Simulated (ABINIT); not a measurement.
# The band structure of SrCl₂

SrCl₂, cubic, space group Fm3̄m (No. 225), with a = 6.977 Å. The bands below were taken from a PBE calculation by ABINIT (a plane-wave cutoff of 762 eV). Dots are the computed points. Zero is the top of the valence band.

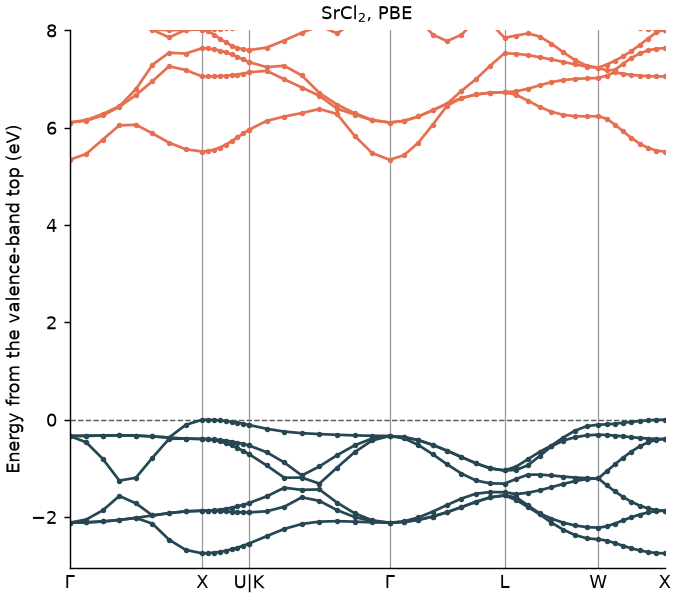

On the lines shown, the highest filled state is at X, the lowest empty one at Γ. That makes an indirect gap of 5.34 eV. Vertical transitions start at 5.51 eV, at X. The top valence bands (6 of them) reach down to −2.7 eV. PBE as a rule gives too small a gap, so the measured one is probably larger.

Measured cost of this study's runs, whether or not they are used above (ABINIT, PBE, SrCl2, 3 atoms, cutoff 28 Ha), all on 1 thread of Arm Neoverse V1, shared host:

| run | k-mesh | wall time |
| --- | --- | --- |
| SCF | 6×6×6 | 39 s |
| bands | – | 75 s |

Each time is that of one step. Some steps read the files of earlier runs, which need not all be listed here.
